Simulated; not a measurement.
# The band structure of BP, by element

BP (space group F4̄3m, No. 216), with a = 4.538 Å. Calculated with the PBEsol functional (a plane-wave cutoff of 420 eV and 10 × 10 × 10 k-points). The size of the dots shows how much of each state lies on each element, as shares of the weight projected on atoms.

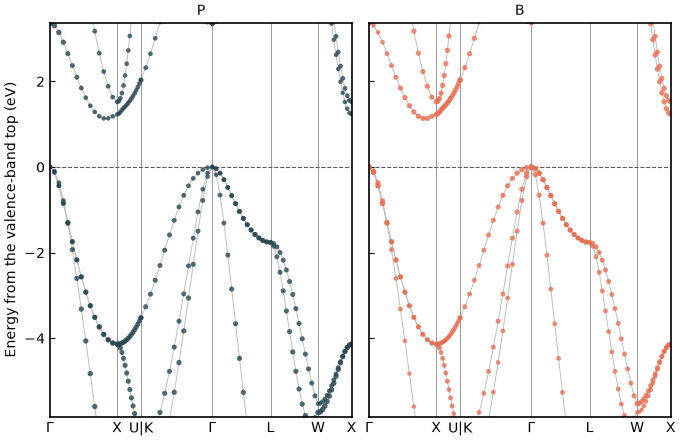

At the valence-band top, at Γ, 59 % of the weight lies on B and 41 % on P. At the conduction-band bottom, between X and Γ (about 20 % of the way from X), 58 % of the weight lies on B and 42 % on P. On the lines shown, the highest filled state is at Γ, the lowest empty one between X and Γ (about 20 % of the way from X). That makes an indirect gap of 1.14 eV. Vertical transitions start at 3.36 eV, at Γ. PBEsol as a rule gives too small a gap, so the measured one is probably larger.

Run time: 4 s on 2 threads of Arm Neoverse V1, shared host (SCF, bands and DOS, PBEsol, BP, 2 atoms, k-mesh 10×10×10, cutoff 420 eV, dense mesh 18×18×18).
